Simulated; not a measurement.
# GaN (F-43m): Ca_Ga, q = −1, part 2 of 2

Wanted: the geometry of Ca_Ga at charge −1 in GaN (F-43m), and the states that it brings. We take a cell of 54 host atoms with 1 Ga taken out and 1 Ca put in.

Plane-wave PAW DFT, r2SCAN; relaxation and single points of a defect supercell at fixed charge in a uniform background.

So far: Set-up; Relaxing the atoms, r2SCAN.

## 2. Relaxing the atoms, r2SCAN (continued)

Level of this step: plane-wave PAW DFT, r2SCAN; relaxation of all atoms of a defect supercell at fixed charge in a uniform background; PAW set soft_1.

Step by step:

| step | energy less that of the first step (eV) | largest force component (eV/Å) |
| --- | --- | --- |
| 1 | 0.0000 | 4.6932 |
| 2 | -3.0634 | 1.4482 |
| 3 | -3.6083 | 0.0360 |
| 4 | -3.6083 | 0.0360 |
| 5 | -3.6089 | 0.0055 |

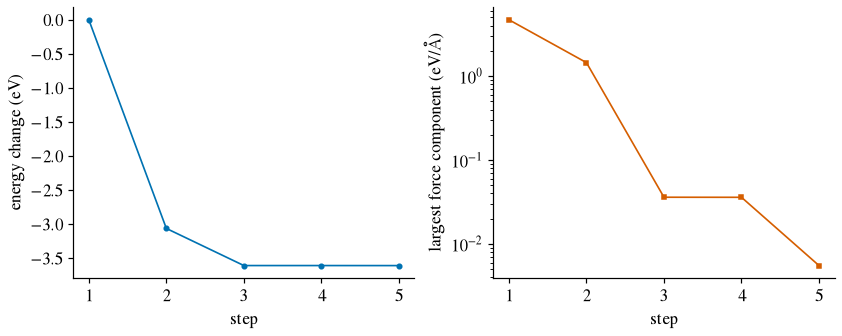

Energy and largest force along the relaxation.

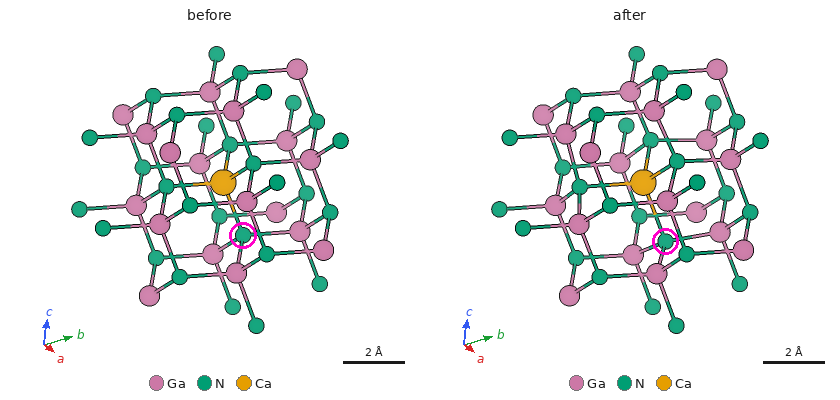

Before and after: the atoms that start within 5 Å of the centre. N34, which moves most, is ringed if it is among them.

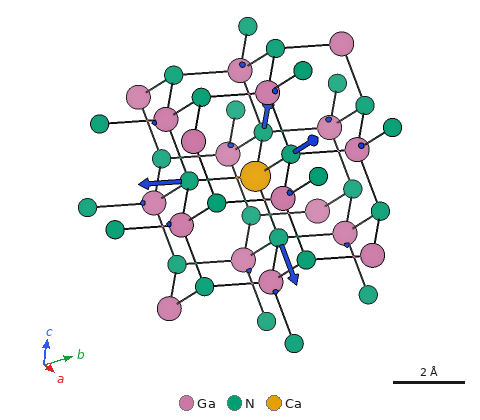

Displacements in the relaxation from the typed sites near the centre, exaggerated, the mean shift taken out; the longest in the cell stands for 0.23 Å.

The atoms that moved most (Å, from the sites as typed, ahead of the random displacement, the mean shift of all atoms taken out):

| atom | dx | dy | dz | length |
| --- | --- | --- | --- | --- |
| N34 | -0.134 | -0.134 | 0.135 | 0.233 |
| N36 | 0.134 | 0.134 | 0.134 | 0.233 |
| N18 | 0.134 | -0.134 | -0.134 | 0.232 |
| N30 | -0.134 | 0.134 | -0.134 | 0.232 |
| Ga21 | -0.020 | -0.014 | 0.013 | 0.028 |
| Ga33 | -0.013 | -0.013 | 0.020 | 0.028 |
| Ga23 | 0.013 | 0.020 | 0.013 | 0.028 |
| Ga51 | -0.013 | -0.020 | 0.013 | 0.028 |

The largest force component ends at 0.0055 eV/Å, within the tolerance of 0.02 eV/Å. The energy fell by 3.61 eV, counted from the randomly displaced start.

Neighbours of Ca35 at the end:

| atom | distance (Å) |
| --- | --- |
| N34 | 2.180 |
| N18 | 2.180 |
| N30 | 2.180 |
| N36 | 2.180 |
| Ga21 | 3.199 |
| Ga33 | 3.199 |
| Ga51 | 3.199 |
| Ga23 | 3.199 |
| Ga5 | 3.199 |
| Ga17 | 3.200 |
| Ga53 | 3.200 |
| Ga29 | 3.200 |
| Ga13 | 3.200 |
| Ga47 | 3.200 |
| Ga31 | 3.200 |
| Ga25 | 3.200 |

## 3. Single point on the relaxed structure

This run also reports how far each state near the gap is spread.

Input file qm1.point/input.yaml:

```yaml
crystal:
  checkpoint: "../qm1.relax.run"
  host: checkpoint
total_charge: -1
basis:
  ecutwfc: 500
  xc_grid: 2
hamiltonian:
  xc: r2scan
  pseudopotentials: { kind: paw, paw: { folder: soft_1 } }
kpoints:
  mp_grid: { grid: [2, 2, 2], shift: [0.5, 0.5, 0.5] }
scf:
  occupations: { method: fixed }
  max_iter: 80
output:
  forces: true
  eigenvalues: true
  charged_corrections:
    epsilon: 6.0
    static_epsilon: 10.56
    defect_position: [0.333333, 0.666667, 0.666667]
  eigenstates: { localisation: true }
  populations: true
  band_densities: [{ bands: [v1, v1] }, { bands: [c1, c1] }]
  write_density: true
  write_potential: true
  volumetric_format: npy
checkpoint:
  read: "../qm1.relax.run"
  write: "../qm1.point.run"
  compress: false
  write_wavefunctions: false
  write_every: 100000
```

On the command line:

```console
$ dft run input.yaml --threads 4 --pin off --max-ram 15073MiB --backend cpu --events-out ev --progress --plain --runs-dir out
```

Numbers of over 12 decimals in the logs are rounded to 6 here.

The program printed:

```text
[...]
crystal.checkpoint: the structure is that of <dir>, a `relax` run, at its step 5: its result, under r2scan at a charge of -1 e; 54 atoms read, 0 with a starting moment; crystal.structure_sha256 for this input is
[...]
Crystal: 54 atoms, lattice volume = 614.353 Å³
Basis set: ecut = 500 eV, 15593 PW (Γ), exchange–correlation on 144×144×144 points (8 copies of the dense FFT grid, shifted against one another)
Bands: 296, of which v1, the nominal top of the filled ones, is band 242 counted from 1 (241 counted from 0)
Symmetry: 1 space group operations
[...]
k-points: 4 of 8 (time reversal used)
[...]
Stability of the state it starts from, as read at its close in the unpolarized treatment: not read negative (Ritz values of 1 − χ₀K, real part plus size of imaginary part, from 1.2 to 1.4, by its mixing steps under no symmetry)
[...]
SCF iter   1: F=—  HF=-110781.406623 eV  |F-HF|=—  |Δ(HF+E_count)|=         —  Δρ=9.20e-7  dr2=5.73e-9  dr2_τ=5.91e-10  ethr=3.74e-12  ⟨swp⟩=3.0  Hψ=2923  notcnv=0
[...]
SCF iter   2: F=-110781.406623 eV  HF=-110781.406623 eV  |F-HF|=3.64e-10  |Δ(HF+E_count)|=  6.11e-10  Δρ=5.86e-7  dr2=2.64e-9  dr2_τ=4.43e-11  ethr=1.18e-12  ⟨swp⟩=6.0  Hψ=5663  notcnv=0
SCF 1 converged in 2 iterations: F = -110781.406623 eV  dr2 = 2.64e-9
[...]
SCF converged after 2 iterations
Free energy (F): -110781.406623 eV
[...]
Internal energy: -110781.406623 eV  (E = F + TS)
E sigma→0 (E₀):  -110781.406623 eV
Fermi energy:    9.717148 eV
[...]
--- Forces (eV/Å), atoms counted from 1 ---
  atom   1  Ga    -0.00520871    -0.00047068    -0.00093772
  atom   2  N      0.00071994     0.00009681    -0.00090155
  [... 10 atoms left out ...]
  atom  13  Ga    -0.00288247    -0.00086617     0.00319839
  [... 4 atoms left out ...]
  atom  18  N      0.00075501    -0.00036639    -0.00071327
  [... 4 atoms left out ...]
  atom  23  Ga    -0.00446109     0.00146667    -0.00490144
  [... 1 atom left out ...]
  atom  25  Ga    -0.00024771    -0.00387491     0.00388507
  [... 4 atoms left out ...]
  atom  30  N     -0.00032442     0.00134494     0.00004898
  atom  31  Ga    -0.00333805    -0.00392229    -0.00050517
  [... 2 atoms left out ...]
  atom  34  N      0.00015577    -0.00129637    -0.00111252
  atom  35  Ca    -0.00090533     0.00099514    -0.00175104
  atom  36  N      0.00050648     0.00015243     0.00260952
  [... 16 atoms left out ...]
  atom  53  Ga     0.00129494    -0.00356093    -0.00412008
  [... 1 atom left out ...]
  max |Σ_I F_I| component: 3.53e-3 eV/Å
--- Charged-cell corrections in eV (Makov–Payne, q = -1.000 e, ε = 6.000 of the electrons, 10.560 with the ions) ---
[...]
E_corr1          = +0.407697  (monopole, q²α_M/2εL)
  F Makov-Payne    = n/a  (the rows are of the electrons' constant alone; dft place-levels tells what screens the charge)
[...]
--- Band table (eV) ---
[...]
[... further k-points left out ...]
--- Löwdin populations: 54 sites ---
  site symbol       q [e]
     0     Ga     12.1788
     1      N      5.8143
  [... 10 atoms left out ...]
    12     Ga     12.2089
  [... 4 atoms left out ...]
    17      N      5.9940
  [... 4 atoms left out ...]
    22     Ga     12.2087
  [... 1 atom left out ...]
    24     Ga     12.2089
  [... 4 atoms left out ...]
    29      N      5.9940
    30     Ga     12.2087
  [... 2 atoms left out ...]
    33      N      5.9940
    34     Ca      8.1812
    35      N      5.9942
  [... 16 atoms left out ...]
    52     Ga     12.2087
  [... 1 atom left out ...]
  spilling = 0.002245 (of n_electrons = 484.000000)
--- Band densities, each state counted as filled ---
  window                                       electrons  max residual (eV)  cut levels
  bands: [v1, v1]                               2.000000             1.6e-9           1
  bands: [c1, c1]                               2.000000             9.6e-6           0
```

Run time: 67 s. Hardware: 4 threads of Arm Neoverse V1, shared host; peak memory 4.3 GiB; 4.4 min of CPU time.

From eigenstates.tsv, first k-point; energies on the run's zero. The participation number counts the atoms that a state is spread over, of 54; bands count from 0.

```csv
spin,band,energy (eV),occupation,participation,largest share on,share
both,236,8.908,2.00,30.5,N36,0.06
both,237,9.270,2.00,29.9,N30,0.07
both,238,9.270,2.00,30.0,N34,0.06
both,239,9.496,2.00,4.4,N36,0.45
both,240,9.701,2.00,7.8,N30,0.28
both,241,9.701,2.00,7.8,N34,0.30
both,242,12.382,0.00,51.9,N2,0.02
both,243,13.989,0.00,50.4,Ca35,0.03
both,244,14.129,0.00,49.3,Ga11,0.03
both,245,14.130,0.00,49.3,Ga15,0.03
both,246,14.185,0.00,46.9,N10,0.04
```

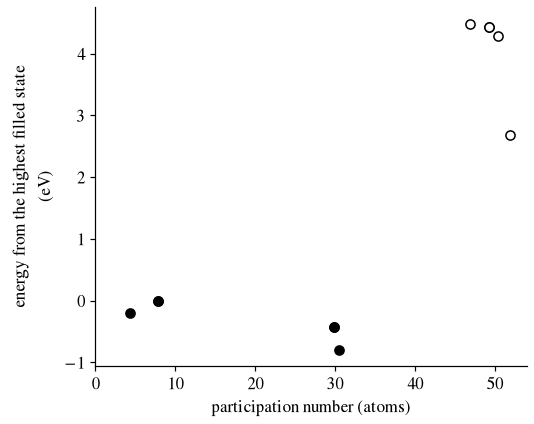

States next to the filling edge at the first k-point: energy against spread. Filled marks are occupied, open marks empty.

Under r2SCAN at the first k-point of a 2×2×2 shifted mesh, the highest filled state is spread over 8 of 54 atoms, and the lowest empty one, 2.68 eV above it, is spread over 52 of 54 atoms.

Löwdin populations of the atoms near the centre, and their excess over far atoms of the same element, which can also hold differences between inequivalent host sites (the log counts sites from 0):

| atom | distance from the centre (Å) | electrons | excess |
| --- | --- | --- | --- |
| Ca35 | 0.01 | 8.181 | - |
| N36 | 2.18 | 5.994 | 0.177 |
| N18 | 2.18 | 5.994 | 0.177 |
| N30 | 2.18 | 5.994 | 0.177 |
| N34 | 2.18 | 5.994 | 0.177 |
| Ga31 | 3.19 | 12.209 | 0.033 |
| Ga23 | 3.20 | 12.209 | 0.033 |
| Ga53 | 3.20 | 12.209 | 0.033 |

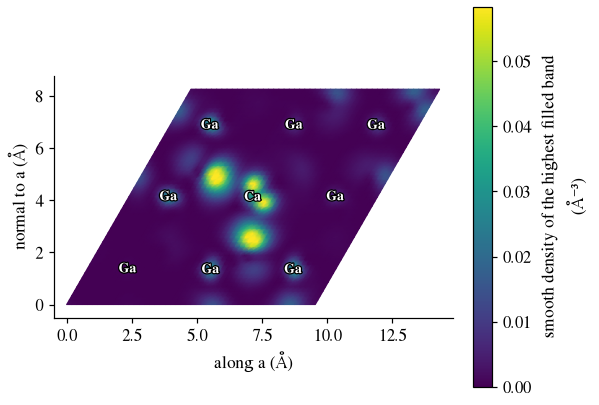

Smooth density of the highest filled band in the ac plane at fractional y = 0.667, through the centre, with atoms of Ga and Ca within 0.45 Å of it.

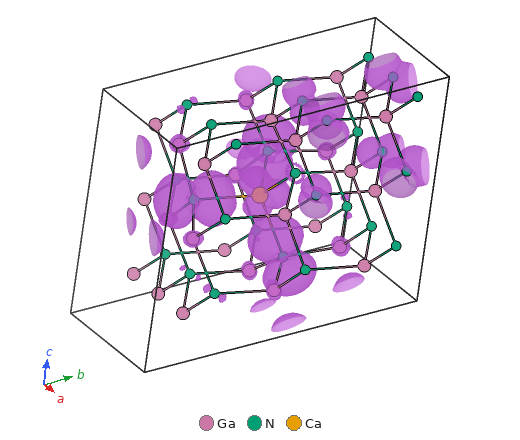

Surface of smooth density of the highest filled band = 0.015 Å⁻³, which holds about 70 % of the integral of its size.

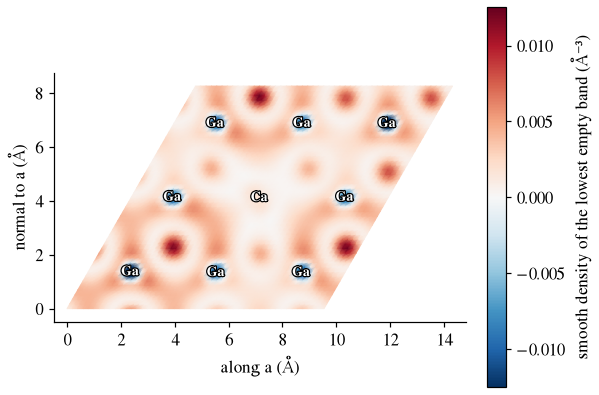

Smooth density of the lowest empty band in the ac plane at fractional y = 0.667, through the centre, with atoms of Ga and Ca within 0.45 Å of it.

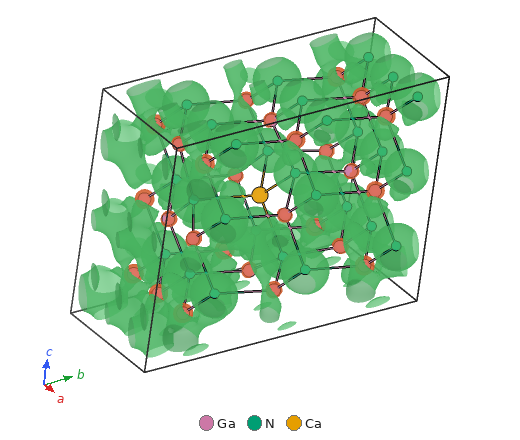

Surfaces of smooth density of the lowest empty band = ±0.0049 Å⁻³, which hold about 50 % of the integral of its size. The two colours are the two signs.

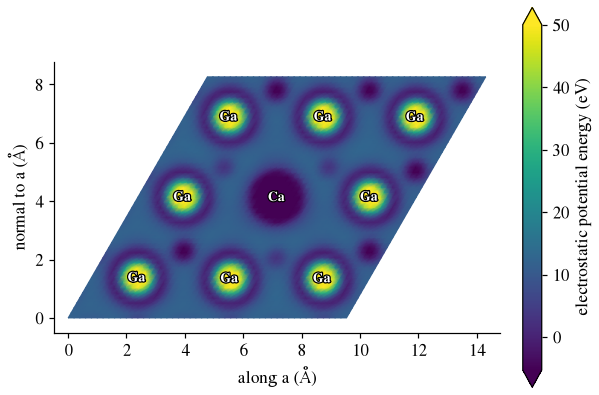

Electrostatic potential energy in the ac plane at fractional y = 0.667, through the centre, with atoms of Ga and Ca within 0.45 Å of it. With pseudopotentials it is smooth inside the atoms' cores, unlike the true potential.

From the caveats of place-levels on the r2SCAN run of this state at a 2×2×2 shifted mesh, each cut to its opening words:

- charge −1: it parts from the run at its places by a charge that spreads by about 1.5 Å along one vector (1.3 Å or more is wide), by its potential at epsilon 6, taken for [...]
- charge −1: its alignment with the host at atomic sites is doubtful: the mean over the far sites moves by +0.2329 eV from their farther parts to their nearer, more than [...]

## 4. Summary of results

- charge: −1
- total moment: none, the run has no spin polarisation
- energy gained in the first finished relaxation of this state as set up: 3.61 eV, from the randomly displaced start
- largest displacement from the ideal sites: 0.23 Å
- neighbours of Ca35: N 2.18, N 2.18, N 2.18, N 2.18, Ga 3.20, Ga 3.20, Ga 3.20, Ga 3.20, Ga 3.20, Ga 3.20, Ga 3.20, Ga 3.20, Ga 3.20, Ga 3.20 Å
- move of Ca35 off its site: 0.00 Å
- highest filled state at the first k-point: spread over 8 of 54 atoms
- lowest empty state at the first k-point: 2.68 eV above it, spread over 52 of 54 atoms

At charge −1 the cell relaxes by 3.61 eV from its start (a figure that depends in part on that start) in its first finished relaxation; after the last one (r2SCAN) atoms stand up to 0.23 Å from the ideal sites; at the first k-point the highest filled state is spread over 8 of 54 atoms and the lowest empty one lies 2.68 eV above it. place-levels (r2SCAN) holds charge −1 at 0 μB, and puts (0/−1) at 0.41 eV above the valence top, with a gap of 2.17 eV. The energy fell by 3.609 eV from the randomly displaced start; against the sites as typed, N34 ends farthest off, by 0.23 Å, once the mean shift is taken out. Against a neutral run at the same places, place-levels reads the difference in charge as wide (1.55 Å where it is widest against the cell, wide from 1.35 Å); the carrier so read can be that of either run. What this leaves open: r2SCAN makes the gap too small and tends to spread out bound carriers.

[Logs are printed without paths, hosts, clocks, repeated set-up lines and the standing remarks that a program may print on its own settings, such as how far it seeks lower states.]

[Hosts, paths, dates, database ids (printed as entryN), source tags and the programs' standing remarks are cut or masked in the printed files.]

[A defect's name tells the site on which it was built; relaxed atoms can leave that site.]

[For some hosts the program warned that the k-mesh of the response run may be too coarse for force constants and the static dielectric constant; such warnings are not shown here.]
